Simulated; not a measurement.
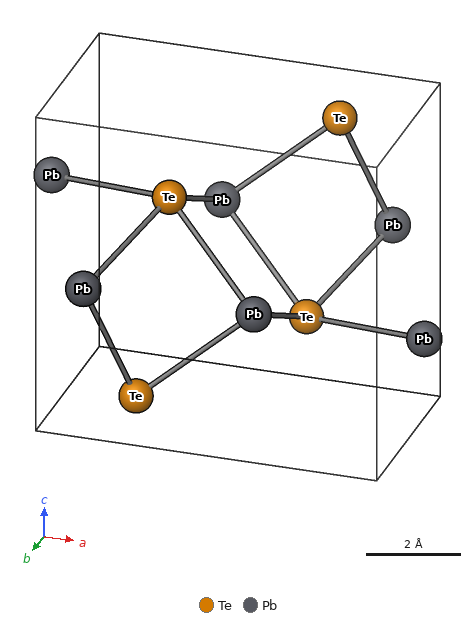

*The input geometry (ball-and-stick view of the cell of the calculation, seen at an oblique angle).*

Near neighbours in the crystal (not all of them lie inside the picture): Te has 6 Pb at 3.15 to 3.16 Å; Pb has 6 Te at 3.15 to 3.16 Å.

## Geometry relaxation, with input and output: PbTe (part 1 of 2)

The run: geometry relaxation of PbTe (8 atoms in the cell). Method and program: DFT r2SCAN, scalar-relativistic, plane waves, PAW, no spin polarisation.

The structure derives from a Materials Project entry.

Input
```yaml
crystal:
  lattice:
    - [7.709065648, 0.0, 0.0]
    - [0.0, 4.3275291242, 0.0]
    - [0.0, 0.0, 7.486890821]
  atoms:
    - { symbol: Te, position: [0.2477997493, 0.75, 0.0836226237] }
    - { symbol: Te, position: [0.7477997493, 0.75, 0.4163773763] }
    - { symbol: Te, position: [0.2522002507, 0.25, 0.5836226237] }
    - { symbol: Te, position: [0.7522002507, 0.25, 0.9163773763] }
    - { symbol: Pb, position: [0.0003063902, 0.75, 0.7492407671] }
    - { symbol: Pb, position: [0.5003063902, 0.75, 0.7507592329] }
    - { symbol: Pb, position: [0.4996936098, 0.25, 0.2492407671] }
    - { symbol: Pb, position: [0.9996936098, 0.25, 0.2507592329] }
basis:
  ecutwfc: 500
  ecutrho_ratio: 4
kpoints:
  mp_grid: { grid: [4, 8, 4] }
hamiltonian:
  xc: r2scan
scf:
  occupations: { method: gaussian, width: 0.05 }
output:
  forces: true
  stress: true
  eigenvalues: true
relax:
  f_tol: 0.01
  max_steps: 40
  cell: { stress_tol: 0.1, fix: [volume] }
```

Machine: 4 threads of Arm Neoverse V2, 24 GiB of memory available, shared host.

Launched with:
```bash
dft run input.yaml --threads 4 --pin off --max-ram 10240MiB --backend cpu --events-out ev --progress --plain --runs-dir out
```

Output
```
Engine: dft, aarch64-unknown-linux-gnu
Pseudopotentials: kind: paw
Pseudopotential: Te, paw, valence charge 16, recommended cutoff 500 eV (meta_gga), Te.paw
Pseudopotential: Pb, paw, valence charge 14, recommended cutoff 500 eV (meta_gga), Pb.paw
Functional definition: r2SCAN
  parameter k0 = 0.174
  parameter k1 = 0.065
  parameter a1 = 4.9479
  exchange = r2scan_x(k0 = k0, k1 = k1, a1 = a1)
  correlation = r2scan_c
Crystal: 8 atoms, lattice volume = 249.772 Å³
Basis set: ecut = 500 eV, 6301 PW (Γ), exchange–correlation on 240×128×240 points (64 copies of the dense FFT grid, shifted against one another)
Bands: 72, of which v1, the nominal top of the filled ones, is band 60 counted from 1 (59 counted from 0)
Symmetry: 8 space group operations
Space group: Pnma (ITA 62), of the structure as read, at distance tolerance 6.3e-5 Å
k-points: 45 of 128
Non-local potential: Te, projectors of the file, l = 0: 2, l = 1: 2, l = 2: 2, l = 3: 2
Non-local potential: Pb, projectors of the file, l = 0: 2, l = 1: 2, l = 2: 2, l = 3: 2
PAW form: soft (Blöchl's): semilocal exchange-correlation on the pseudo side does not see the compensation charge
PAW frozen core: Te, regenerated for the run's functional (the file was generated under x = pbe(κ = 0.804, μ = 0.2195149727645171), c = pbe(β = 0.06672455060314922))
PAW frozen core: Pb, regenerated for the run's functional (the file was generated under x = pbe(κ = 0.804, μ = 0.2195149727645171), c = pbe(β = 0.06672455060314922))
PAW one-centre angular grid: Te, 590 points (default); XC on 160 Gauss nodes
PAW one-centre angular grid: Pb, 590 points (default); XC on 160 Gauss nodes
Initial density: superposition of atomic densities (neutral atoms: chi_scale 0, normalization atom), corrected by the library's trained network
Initial wavefunctions: pseudopotential atomic-orbital guess
Functional: x = r2scan, c = r2scan; τ floored in thin density (d = 2e-4 eV/Å³)
SCF iter   1: F=—  HF=-75665.745491 eV  |F-HF|=—  |Δ(HF+E_count)|=         —  Δρ=4.87e-3  dr2=4.49e-2  dr2_τ=4.11e-3  ethr=1.77e-3  ⟨swp⟩=7.4  Hψ=13827  notcnv=0  defer=21
preconditioner: auto → Kerker (q_TF=auto, 2.415 Å⁻¹)  [metal: Δε(μ)=0.021 eV  Ē_g=14.942 eV  σ=0.050 eV  W_gap=0.23  n_scr=66 (ndim 8)  ℏωp=21.0 eV  f_vac=0.009  D(μ)=1.04/eV (n_scr^D=4)]
SCF iter   2: F=—  HF=-75665.790389 eV  |F-HF|=—  |Δ(HF+E_count)|=   4.49e-2  Δρ=2.54e-3  dr2=1.68e-2  dr2_τ=2.93e-4  ethr=3.75e-5  ⟨swp⟩=2.0  Hψ=5807  notcnv=0  defer=268
SCF iter   3: F=—  HF=-75665.790406 eV  |F-HF|=—  |Δ(HF+E_count)|=   1.66e-5  Δρ=7.98e-4  dr2=2.66e-3  dr2_τ=5.39e-5  ethr=1.40e-5  ⟨swp⟩=2.0  Hψ=4231  notcnv=0  defer=268
SCF iter   4: F=—  HF=-75665.790851 eV  |F-HF|=—  |Δ(HF+E_count)|=   4.45e-4  Δρ=2.32e-4  dr2=2.21e-4  dr2_τ=2.52e-6  ethr=2.21e-6  ⟨swp⟩=2.0  Hψ=3852  notcnv=0  defer=268
SCF iter   5: F=—  HF=-75665.790904 eV  |F-HF|=—  |Δ(HF+E_count)|=   5.33e-5  Δρ=5.24e-5  dr2=1.21e-5  dr2_τ=1.68e-7  ethr=1.84e-7  ⟨swp⟩=2.2  Hψ=4178  notcnv=0  defer=268
SCF iter   6: F=—  HF=-75665.790900 eV  |F-HF|=—  |Δ(HF+E_count)|=   3.86e-6  Δρ=3.46e-5  dr2=3.95e-6  dr2_τ=6.35e-8  ethr=1.01e-8  ⟨swp⟩=2.8  Hψ=5923  notcnv=0  defer=268
SCF iter   7: F=—  HF=-75665.790901 eV  |F-HF|=—  |Δ(HF+E_count)|=   1.04e-6  Δρ=1.03e-5  dr2=4.88e-7  dr2_τ=2.62e-9  ethr=3.29e-9  ⟨swp⟩=2.0  Hψ=3866  notcnv=0  defer=268
SCF iter   8: F=-75665.790901 eV  HF=-75665.790901 eV  |F-HF|=4.02e-9  |Δ(HF+E_count)|=   9.00e-8  Δρ=3.00e-6  dr2=2.54e-8  dr2_τ=4.18e-10  ethr=8.33e-11  ⟨swp⟩=11.4  Hψ=16347  notcnv=0
SCF 1 converged in 8 iterations: F = -75665.790901 eV  dr2 = 2.54e-8
  greatest PAW one-centre occupation: 0.997 electrons in one spin orbital (limit 2), on the Te atom at site 3 (counted from 0), in its partial waves of l = 2
relax step   1: F+E_penalty+E_count = -75665.79090138 eV  Δ(F+E_penalty+E_count) = +0.000e0 eV  max|allowed force component| = 1.632e-2 eV/Å  Δτ_max = 0.0000 Å  P = +6.708 GPa  Ω = 249.772 Å³  fix = [volume]  reactions: volume +6.708 GPa  (8 SCF iters, dr2 threshold 1.00e-7 eV, accepted)
Basis set: ecut = 500 eV, 6361 PW (Γ), exchange–correlation on 240×128×240 points (64 copies of the dense FFT grid, shifted against one another)
Initial density: handed on by an earlier stage of this run
Initial wavefunctions: those handed on with the density
iter 1 solved again at ethr=5.03e-7 eV; its pass at ethr=3.10e-3 eV (dr2=6.04e-4 eV) is discarded
SCF iter   1: F=—  HF=-75665.782756 eV  |F-HF|=—  |Δ(HF+E_count)|=         —  Δρ=4.00e-4  dr2=5.52e-4  dr2_τ=8.05e-3  ethr=5.03e-7  ⟨swp⟩=3.0  Hψ=18022  notcnv=0
preconditioner: auto → LDOS  [metal: Δε(μ)=0.034 eV  Ē_g=14.877 eV  σ=0.050 eV  W_gap=0.37  n_scr=66 (ndim 8)  ℏωp=21.0 eV  f_vac=0.012  D(μ)=0.96/eV (n_scr^D=2)  β→1.0]
SCF iter   2: F=—  HF=-75665.798515 eV  |F-HF|=—  |Δ(HF+E_count)|=   1.58e-2  Δρ=2.74e-4  dr2=2.76e-4  dr2_τ=3.22e-6  ethr=4.60e-7  ⟨swp⟩=3.0  Hψ=6397  notcnv=0
SCF iter   3: F=—  HF=-75665.798538 eV  |F-HF|=—  |Δ(HF+E_count)|=   2.27e-5  Δρ=1.26e-4  dr2=6.93e-5  dr2_τ=2.47e-6  ethr=2.30e-7  ⟨swp⟩=2.0  Hψ=5941  notcnv=0
SCF iter   4: F=—  HF=-75665.798536 eV  |F-HF|=—  |Δ(HF+E_count)|=   1.90e-6  Δρ=4.39e-5  dr2=9.25e-6  dr2_τ=3.15e-7  ethr=5.78e-8  ⟨swp⟩=2.0  Hψ=5941  notcnv=0
SCF iter   5: F=—  HF=-75665.798535 eV  |F-HF|=—  |Δ(HF+E_count)|=   3.12e-7  Δρ=1.82e-5  dr2=1.55e-6  dr2_τ=9.22e-9  ethr=7.71e-9  ⟨swp⟩=3.0  Hψ=5977  notcnv=0
SCF iter   6: F=-75665.798535 eV  HF=-75665.798535 eV  |F-HF|=5.24e-8  |Δ(HF+E_count)|=   2.45e-7  Δρ=3.78e-6  dr2=7.45e-8  dr2_τ=9.16e-10  ethr=4.80e-10  ⟨swp⟩=7.3  Hψ=14267  notcnv=0
SCF 2 converged in 6 iterations: F = -75665.798535 eV  dr2 = 7.45e-8
  greatest PAW one-centre occupation: 0.997 electrons in one spin orbital (limit 2), on the Te atom at site 2 (counted from 0), in its partial waves of l = 2
relax step   2: F+E_penalty+E_count = -75665.79853514 eV  Δ(F+E_penalty+E_count) = -7.634e-3 eV  max|allowed force component| = 4.051e-3 eV/Å  Δτ_max = 0.0037 Å  P = +6.518 GPa  Ω = 249.772 Å³  energy of the carried Pulay correction = -3.451e-18 eV  fix = [volume]  reactions: volume +6.518 GPa  (6 SCF iters, dr2 threshold 5.76e-7 eV, accepted)
Initial wavefunctions: pseudopotential atomic-orbital guess (no wavefunctions were taken with the density)
iter 1 solved again at ethr=1.00e-7 eV; its pass at ethr=3.10e-3 eV (dr2=1.20e-4 eV) is discarded
SCF iter   1: F=—  HF=-75665.798560 eV  |F-HF|=—  |Δ(HF+E_count)|=         —  Δρ=9.27e-6  dr2=9.23e-8  dr2_τ=1.56e-7  ethr=1.00e-7  ⟨swp⟩=4.1  Hψ=23015  notcnv=0
preconditioner: auto → LDOS  [metal: Δε(μ)=0.038 eV  Ē_g=14.878 eV  σ=0.050 eV  W_gap=0.40  n_scr=66 (ndim 8)  ℏωp=21.0 eV  f_vac=0.012  D(μ)=0.94/eV (n_scr^D=2)  β→1.0]
SCF iter   2: F=—  HF=-75665.798559 eV  |F-HF|=—  |Δ(HF+E_count)|=   5.32e-7  Δρ=5.18e-6  dr2=1.57e-7  dr2_τ=3.18e-9  ethr=7.69e-11  ⟨swp⟩=3.0  Hψ=8284  notcnv=0
SCF iter   3: F=—  HF=-75665.798559 eV  |F-HF|=—  |Δ(HF+E_count)|=   4.58e-8  Δρ=8.62e-7  dr2=3.45e-9  dr2_τ=7.65e-11  ethr=7.69e-11  ⟨swp⟩=2.0  Hψ=5942  notcnv=0
SCF iter   4: F=-75665.798559 eV  HF=-75665.798559 eV  |F-HF|=1.46e-10  |Δ(HF+E_count)|=  5.53e-10  Δρ=2.22e-7  dr2=1.31e-10  dr2_τ=4.09e-12  ethr=1.00e-12  ⟨swp⟩=5.8  Hψ=16026  notcnv=0
SCF 3 converged in 4 iterations: F = -75665.798559 eV  dr2 = 1.31e-10
relax step   3: F+E_penalty+E_count = -75665.79855945 eV  Δ(F+E_penalty+E_count) = -2.431e-5 eV  max|allowed force component| = 4.054e-3 eV/Å  Δτ_max = 0.0000 Å  P = +6.518 GPa  Ω = 249.772 Å³  fix = [volume]  reactions: volume +6.518 GPa  stress off target by 3.18e-2 GPa on what of the cell is left free  SCF on the basis re-selected at this cell (its energy is not comparable with the rows above)  (4 SCF iters)
```

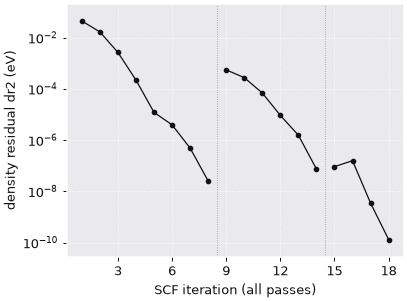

*Convergence of the self-consistent field: density residual dr2 against the SCF iteration. The dotted lines part the SCF passes of the relaxation: geometry steps, rejected trials and re-solves on a re-selected basis.*

The passes take 8, 6 and 4 iterations.

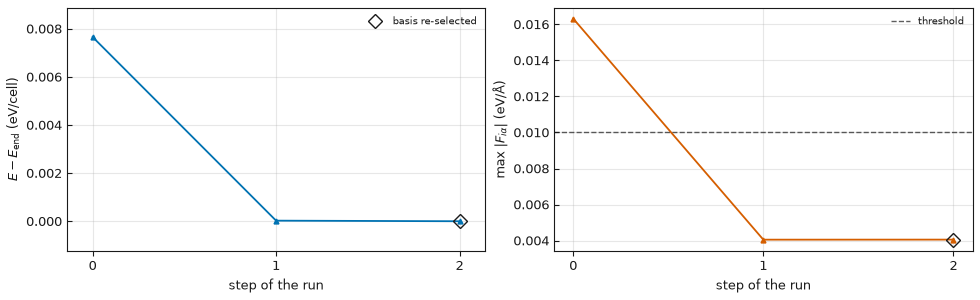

*Progress of the relaxation, step by step (the first geometry is step 0 here and step 1 in the log).*

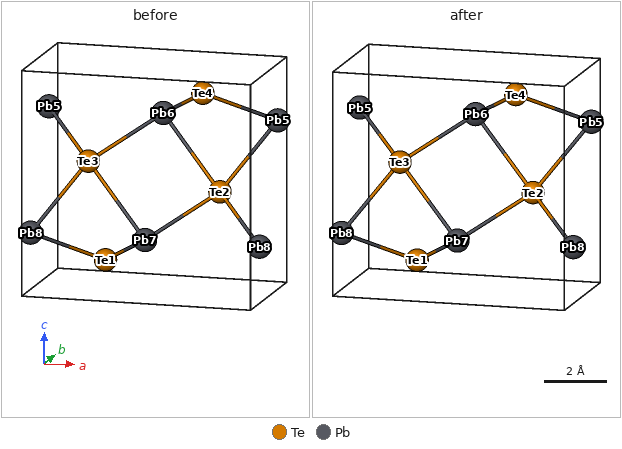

*Before (left) and after (right) the relaxation, at one scale (ball-and-stick view of the cell of the calculation, seen slightly off an axis).*

The energy falls by 7.6 meV per cell of the calculation in 1 geometry step. The largest force component goes from 0.016 to 0.0041 eV/Å. Pressure: 6.71 GPa at the start and 6.52 GPa at the end. No atom moves by more than 0.005 Å relative to the cell. The drawn cell changes at constant volume: a 7.709 → 7.804 Å (+1.2 %), b 4.328 → 4.300 Å (−0.6 %), c 7.487 → 7.443 Å (−0.6 %). Distances before and after: Te1–Pb5 3.148 → 3.153 Å. The space group stays Pnma (No. 62). A last SCF at the same geometry on a re-selected plane-wave basis shifts the energy by next to nothing (0.0 meV per cell of the calculation). (Atoms are counted from 1 in the order of the input.)

```
basis re-selected at this cell: Δ(F+E_penalty+E_count) = -2.431e-5 eV, ΔP = -0.000 GPa vs the last step (what re-selecting the basis moved, of the pressure what is left beyond the Pulay correction that the steps carried, after the strain that the cell walked since its last selection, with what the two solves' SCF thresholds leave and, on support functions, any second-order correction that the steps lacked; it is no measure of the basis error at this ecutwfc). This SCF's stress stands 3.18e-2 GPa from its target on what of the cell is left free (relax.cell.stress_tol is 1.00e-1 GPa) and its largest allowed force component is 4.05e-3 eV/Å (relax.f_tol is 1.00e-2 eV/Å): within both
SCF converged after 4 iterations
Free energy (F): -75665.798559 eV
Harris-Foulkes:  -75665.798559 eV  (|F-HF|=1.46e-10)
Internal energy: -75665.797385 eV  (E = F + TS)
E sigma→0 (E₀):  -75665.797972 eV
Entropy (-TS):   -0.001175 eV (-0.147 meV/atom)
Fermi energy:    10.494972 eV
```

Timing: the r2SCAN fixed-volume relaxation behind this (8 atoms in its input) needed 68 s on 4 threads of Arm Neoverse V2. The machine was shared, and the program was a development build.
